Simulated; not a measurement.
CsLaO₃

```yaml
crystal:
  lattice:
    - [4.22745, 0.00000, 0.00000]
    - [0.00000, 4.22745, 0.00000]
    - [0.00000, 0.00000, 4.22745]
  atoms:
    - { symbol: La, position: [0.50000, 0.50000, 0.50000] }
    - { symbol: Cs, position: [0.00000, 0.00000, 0.00000] }
    - { symbol: O, position: [0.00000, 0.50000, 0.50000] }
    - { symbol: O, position: [0.50000, 0.00000, 0.50000] }
    - { symbol: O, position: [0.50000, 0.50000, 0.00000] }
```

Space group Pm-3m; a structure from a database of computed crystals, not necessarily the ambient phase; computed pressure about 20 GPa in this cell.

Level of theory: Kohn-Sham DFT of a periodic cell, LDA, built-in PAW.

The density is the valence pseudo-density of a PAW calculation; it isn't the true density close to the nuclei.

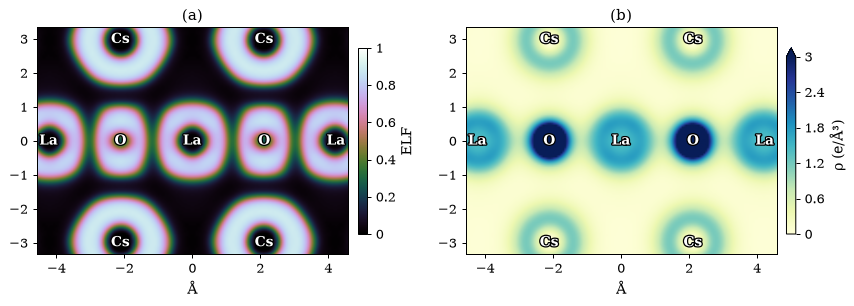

Figure 1. (a) electron localisation function; (b) valence electron density on the (011̄) plane of the conventional cell.

Q: What do the fields say about this system?

A: Atoms in the plane: La, Cs and O.
La–O (2.11 Å): ρ at the midpoint is about 0.86 e/Å³; the ELF is about 0.45 at the midpoint and 0.30 at its lowest between the atoms.
Cs–O (2.99 Å): ρ is about 0.16 e/Å³ halfway, with its minimum of 0.13 e/Å³ about 1.6 Å from Cs; the ELF is about 0.15 at the midpoint: no shared electron pair shows on this line.
Between the atoms the lowest density in this plane is 0.03 e/Å³.
The features right at La and Cs lie inside the PAW spheres, where the map follows smoothed inner orbitals and isn't to be read closely.

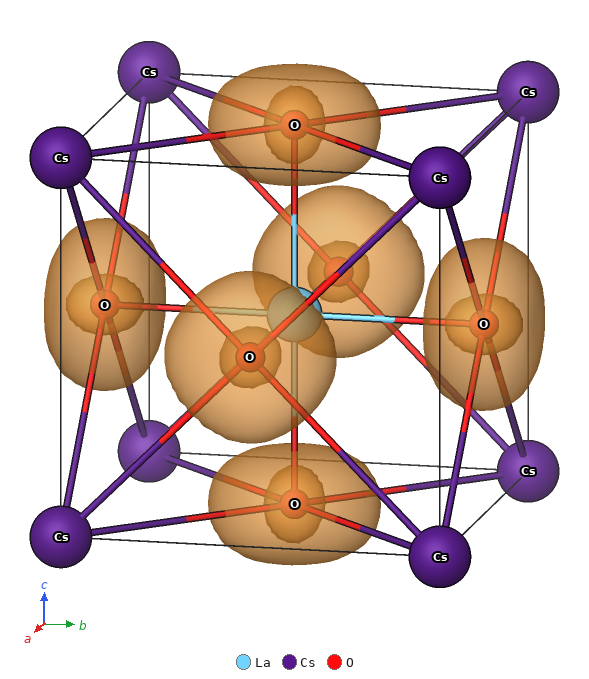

Figure 2. Isosurface of the ELF at 0.7 (orange), seen slightly off an axis. Only the valence region is drawn (cores and ρ < 0.01 e/Å³ removed). Sticks mark near contacts.

Q: Identify the bonds, lone pairs and shells in this picture.

A: At this value the surface marks out three regions wrapped around O (the valence shell of each), counted in one cell of 5 atoms. Regions shared between cells count once.

Q: Metal or insulator at this level of theory?

A: It is gapless in this calculation (a metal or semimetal).

Run time: the LDA cell relaxation behind this (5 atoms in its input) needed 9 s (wall time) on 2 threads of Arm Neoverse V2, with a peak memory of 0.39 GiB. The command was `dft run input.yaml --threads 2 --pin off --max-ram 5632MiB --backend cpu --events-out ev --progress --plain --runs-dir out`. The host was shared, so the time is rough. The program was a development build.
